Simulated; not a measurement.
# SnSe: convergence and level of theory in optics, part 2 of 2

How far do the settings move the optical read-outs of SnSe? The cell comes from an older database entry, whose edges can differ from later determinations, mostly by under a per cent.

DFT, PBE, plane-wave PAW, default files, scalar-relativistic, independent-particle optical response without local fields.

So far, electronic dielectric constant ε∞, mean over x, y and z (by symmetry where fewer were run): step 2 (spectrum) 21.3.

The database entry behind the starting cell differs from later determinations by our own check (an axis about 0.9 % long against later determinations), so it need not match the best structure at ambient conditions.

### 6. Spin-orbit coupling

Does spin-orbit coupling matter here? It needs spinor wave functions, so it costs several times more.

This step: DFT, PBE, plane-wave PAW, default files, with spin-orbit coupling, independent-particle optical response without local fields.

Contents of input.yaml:

```yaml
crystal:
  lattice:
    - [11.42, 0.0, 0.0]
    - [0.0, 4.19, 0.0]
    - [0.0, 0.0, 4.46]
  atoms:
    - { symbol: Sn, position: [0.877, 0.75, 0.909] }
    - { symbol: Sn, position: [0.623, 0.25, 0.409] }
    - { symbol: Sn, position: [0.377, 0.75, 0.591] }
    - { symbol: Sn, position: [0.123, 0.25, 0.091] }
    - { symbol: Se, position: [0.643, 0.75, 0.984] }
    - { symbol: Se, position: [0.857, 0.25, 0.484] }
    - { symbol: Se, position: [0.143, 0.75, 0.516] }
    - { symbol: Se, position: [0.357, 0.25, 0.016] }
kpoints:
  mp_grid: { grid: [2, 5, 5] }
scf:
  occupations: { method: fixed }
hamiltonian:
  xc: pbe
  pseudopotentials: { kind: paw_fr }
magnetization:
  noncollinear: true
  spin_orbit: true
output:
  optics:
    e_range: [0, 20]
    de: 0.05
    sigma: 0.1
    nscf_kmesh: { grid: [4, 6, 6] }
    bands: { spectra_wanted_up_to: 20 }
```

Command:

```
$ dft run input.yaml --threads 4 --pin off --max-ram 8192MiB --backend cpu --events-out ev --progress --plain --runs-dir out
```

Numbers of over 12 decimals in the logs are rounded to 6 here.

What it wrote:

```text
Engine: dft, aarch64-unknown-linux-gnu
Pseudopotentials: kind: paw_fr
Pseudopotential: Sn, paw_fr, valence charge 14, recommended cutoff 420 eV (normal), Sn.paw#standard-fr
Pseudopotential: Se, paw_fr, valence charge 16, recommended cutoff 420 eV (normal), Se.paw#standard-fr
Functional definition: PBE
  parameter kappa = 0.804
  parameter beta = 0.066725
  exchange = pbe_x(kappa = kappa, mu = beta*pi^2/3)
  correlation = pbe_c(beta = beta)
non-collinear run that drives no moment, with spin-orbit: no starting moment large enough to seed its density (crystal.atoms[].spin), no starting occupations that ask for one, no magnetisation constraint and no magnetic field, so the semilocal B_xc is pinned to zero
Crystal: 8 atoms, lattice volume = 213.410 Å³
Basis set: ecut = 420 eV, 4163 PW (Γ)
Bands: 144, of which v1, the nominal top of the filled ones, is band 120 counted from 1 (119 counted from 0)
Symmetry: 8 space group operations + 8 with time reversal
Magnetic group: BNS 62.442 (UNI 540), of the structure as read, at distance tolerance 6.0e-5 Å
k-points: 18 of 50
Projection manifold: j_resolved (fully-relativistic pseudo-atomic orbitals)
Non-local potential: Sn, projectors of the file, l = 0: 2, l = 1: 4, l = 2: 4, l = 3: 4
Non-local potential: Se, projectors of the file, l = 0: 2, l = 1: 4, l = 2: 6, l = 3: 2
PAW form: soft (Blöchl's): semilocal exchange-correlation on the pseudo side does not see the compensation charge
PAW one-centre angular grid: Sn, 590 points (default); XC on 64 Gauss nodes
PAW one-centre angular grid: Se, 590 points (default); XC on 96 Gauss nodes
Initial density: superposition of atomic densities (chi_scale 0.1, normalization cell, long waves kept (reshape's long-wave potential 0.01 eV rms))
Initial wavefunctions: pseudopotential atomic-orbital guess
Functional: x = pbe(κ = 0.804, μ = 0.219515), c = pbe(β = 0.066725)
SCF iter   1: F=—  HF=-45986.482521 eV  |F-HF|=—  |Δ(HF+E_count)|=         —  Δρ=2.89e-2  dr2=2.38e0  dr2_m=0.00e0 (ungated)  ethr=3.10e-3  |M|=0.00e0 ∫|m|=0.00e0 μB  |m|>n=0.0e0 m-floor=0.0e0 τ_xc=0.0e0  β_m=0.30  ⟨swp⟩=4.7  Hψ=4438  notcnv=0  defer=338
preconditioner: auto → Resta (q_TF=auto, 2.479 Å⁻¹)  ε∞=4.5  [insulator: Δε(μ)=0.582 eV  Ē_g=8.648 eV  n_scr=56 (ndim 8)  ℏωp=16.1 eV  f_vac=0.000  ε∞_Penn≈4.5]
spin=Noncollinear: Resta preconditioning applied to the charge; magnetization (m_x, m_y, m_z) channels mix plain (no charge-response kernel on spin).
SCF iter   2: F=—  HF=-45986.019015 eV  |F-HF|=—  |Δ(HF+E_count)|=   4.64e-1  Δρ=1.96e-2  dr2=9.44e-1  dr2_m=0.00e0 (ungated)  ethr=1.98e-3  |M|=0.00e0 ∫|m|=0.00e0 μB  |m|>n=0.0e0 m-floor=0.0e0 τ_xc=0.0e0  β_m=0.54  ⟨swp⟩=2.0  Hψ=1536  notcnv=0  defer=348
SCF iter   3: F=—  HF=-45985.739895 eV  |F-HF|=—  |Δ(HF+E_count)|=   2.79e-1  Δρ=5.45e-3  dr2=5.04e-2  dr2_m=0.00e0 (ungated)  ethr=7.87e-4  |M|=0.00e0 ∫|m|=0.00e0 μB  |m|>n=0.0e0 m-floor=0.0e0 τ_xc=0.0e0  β_m=0.67  ⟨swp⟩=3.6  Hψ=1774  notcnv=0  defer=360
SCF iter   4: F=—  HF=-45985.733415 eV  |F-HF|=—  |Δ(HF+E_count)|=   6.48e-3  Δρ=1.18e-3  dr2=3.95e-3  dr2_m=0.00e0 (ungated)  ethr=4.20e-5  |M|=0.00e0 ∫|m|=0.00e0 μB  |m|>n=0.0e0 m-floor=0.0e0 τ_xc=0.0e0  β_m=0.71  ⟨swp⟩=3.2  Hψ=2168  notcnv=0  defer=360
SCF iter   5: F=—  HF=-45985.734286 eV  |F-HF|=—  |Δ(HF+E_count)|=   8.72e-4  Δρ=4.29e-4  dr2=3.63e-4  dr2_m=0.00e0 (ungated)  ethr=3.29e-6  |M|=0.00e0 ∫|m|=0.00e0 μB  |m|>n=0.0e0 m-floor=0.0e0 τ_xc=0.0e0  β_m=0.85  ⟨swp⟩=2.0  Hψ=1527  notcnv=0  defer=360
SCF iter   6: F=—  HF=-45985.734596 eV  |F-HF|=—  |Δ(HF+E_count)|=   3.10e-4  Δρ=1.04e-4  dr2=2.72e-5  dr2_m=0.00e0 (ungated)  ethr=3.03e-7  |M|=0.00e0 ∫|m|=0.00e0 μB  |m|>n=0.0e0 m-floor=0.0e0 τ_xc=0.0e0  β_m=0.88  ⟨swp⟩=2.5  Hψ=2004  notcnv=0  defer=356
SCF iter   7: F=—  HF=-45985.734624 eV  |F-HF|=—  |Δ(HF+E_count)|=   2.72e-5  Δρ=2.44e-5  dr2=1.24e-6  dr2_m=0.00e0 (ungated)  ethr=2.27e-8  |M|=0.00e0 ∫|m|=0.00e0 μB  |m|>n=0.0e0 m-floor=0.0e0 τ_xc=0.0e0  β_m=0.94  ⟨swp⟩=2.3  Hψ=2106  notcnv=0  defer=330
SCF iter   8: F=—  HF=-45985.734605 eV  |F-HF|=—  |Δ(HF+E_count)|=   1.85e-5  Δρ=5.60e-6  dr2=5.45e-8  dr2_m=0.00e0 (ungated)  ethr=1.03e-9  |M|=0.00e0 ∫|m|=0.00e0 μB  |m|>n=0.0e0 m-floor=0.0e0 τ_xc=0.0e0  β_m=0.97  ⟨swp⟩=2.9  Hψ=2046  notcnv=0  defer=330
SCF iter   9: F=—  HF=-45985.734605 eV  |F-HF|=—  |Δ(HF+E_count)|=   5.85e-8  Δρ=1.61e-6  dr2=5.73e-9  dr2_m=0.00e0 (ungated)  ethr=4.54e-11  |M|=0.00e0 ∫|m|=0.00e0 μB  |m|>n=0.0e0 m-floor=0.0e0 τ_xc=0.0e0  β_m=0.89  ⟨swp⟩=2.0  Hψ=1863  notcnv=0  defer=330
SCF iter  10: F=—  HF=-45985.734605 eV  |F-HF|=—  |Δ(HF+E_count)|=    0.00e0  Δρ=4.65e-7  dr2=3.96e-10  dr2_m=0.00e0 (ungated)  ethr=4.78e-12  |M|=0.00e0 ∫|m|=0.00e0 μB  |m|>n=0.0e0 m-floor=0.0e0 τ_xc=0.0e0  β_m=0.93  ⟨swp⟩=2.0  Hψ=2175  notcnv=0  defer=330
SCF iter  11: F=—  HF=-45985.734605 eV  |F-HF|=—  |Δ(HF+E_count)|=  6.04e-10  Δρ=1.18e-7  dr2=3.50e-11  dr2_m=0.00e0 (ungated)  ethr=1.00e-12  |M|=0.00e0 ∫|m|=0.00e0 μB  |m|>n=0.0e0 m-floor=0.0e0 τ_xc=0.0e0  β_m=0.96  ⟨swp⟩=3.0  Hψ=1851  notcnv=0  defer=330
SCF iter  12: F=-45985.734605 eV  HF=-45985.734605 eV  |F-HF|=0.00e0  |Δ(HF+E_count)|=  3.64e-11  Δρ=3.00e-8  dr2=2.49e-12  dr2_m=0.00e0 (ungated)  ethr=1.00e-12  |M|=0.00e0 ∫|m|=0.00e0 μB  |m|>n=0.0e0 m-floor=0.0e0 τ_xc=0.0e0  ⟨swp⟩=11.7  Hψ=6531  notcnv=0
SCF 1 converged in 12 iterations: F = -45985.734605 eV  dr2 = 2.49e-12
[...]
NSCF: frozen V_eff on 48 k-points
```

Wall time 35 min (4 threads of Arm Neoverse V1, shared host); peak memory 5.7 GiB.

In the SCF lines HF is the Harris–Foulkes energy and dr2 the Hartree energy of the density residual, in eV; the loop may stop once dr2 is under the threshold and the program's other checks hold. Hψ counts applications of the Hamiltonian.

The run was cut off at the time limit after its SCF cycle had converged; no result of it is taken.

### 7. The ladder

Missteps, static runs and runs along another axis are left out of this table.

Times are for 4 threads of Arm Neoverse V1, shared host. The runs compared:

```
no.                run  electronic dielectric constant ε∞, mean over x, y and z (by symmetry where fewer were run)  least direct gap on the mesh (eV)  absorption onset, first axis (α over 10⁴ cm⁻¹, or the direct gap if that lies higher) (eV)  main peak of Im epsilon, first axis (eV)     time  memory (GiB)
  1           spectrum                                                                                       21.32                             0.7155                                                                                       1.121                                     1.949  6.8 min           4.0
  2  functional r2SCAN                                                                                       17.21                             0.9944                                                                                       1.332                                     2.253   10 min           4.8
  3     functional LDA                                                                                       22.57                             0.6683                                                                                       1.095                                     1.887  7.3 min           4.1
  4  functional PBEsol                                                                                       22.48                             0.6673                                                                                       1.071                                     1.898  7.3 min           4.1
```

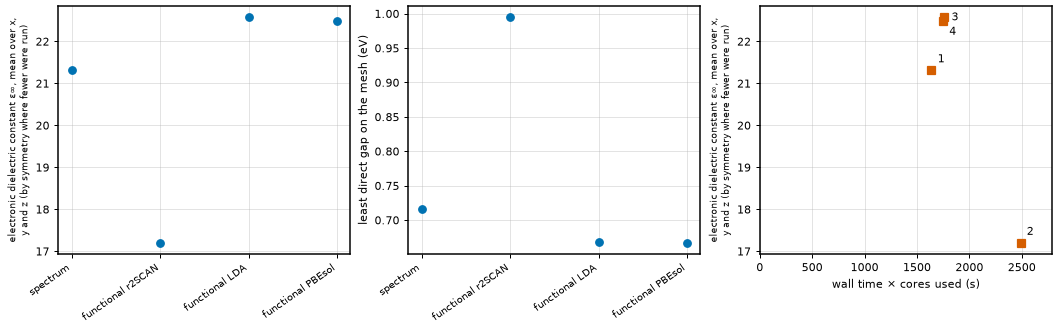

The series as plots; the last panel sets the first result against cost, with the runs numbered as in the table.

### 8. Results

| Item | Value |
| --- | --- |
| electronic dielectric constant ε∞, mean over x, y and z (by symmetry where fewer were run) (independent particles) | 21.3 |
| absorption onset, first axis (α over 10⁴ cm⁻¹, or the direct gap if that lies higher) | 1.12 eV |
| main peak of Im epsilon, first axis | 1.95 eV |
| centre of weight of the strongest loss peak in the window, first axis | 16.2 eV |
| photocurrent from vertical transitions in a film 500 nm thick on a perfect mirror (two passes), AM1.5G, no front reflection, all carriers collected | 55.8 mA/cm² |

In words: ε∞ moves most in “functional r2SCAN” (-19 %), “functional LDA” (+6 %) and “functional PBEsol” (+5 %). The absorption coefficient passes 10⁴ cm⁻¹ only at 1.12 eV, 0.41 eV above the least direct gap: the lowest transitions are weak or forbidden for this polarisation, or few states take part. Across the runs of step 7 the electronic dielectric constant ε∞, mean over x, y and z (by symmetry where fewer were run) runs from 17.2 (functional r2SCAN) to 22.6 (functional LDA), while the wall time spans a factor of 1.5. Excitons and phonon-assisted transitions are missing, and so are local fields; PBE gaps are as a rule too small, which pulls the onset down and ε∞ up. In the base run ε includes the program's bounded estimate of what the bands above those summed add. Spin-orbit coupling is left out of the base run although heavy atoms are present. Besides steps told in other documents, this task had 1 step that ran out of time; those not told in a step above aren't shown.

[Logs are printed without paths, hosts, clocks, repeated set-up lines and the standing remarks that a program may print on its own settings, such as how far it seeks lower states.]

[Hosts, paths, dates, database ids (printed as entryN), source tags and the programs' standing remarks are cut or masked in the printed files.]
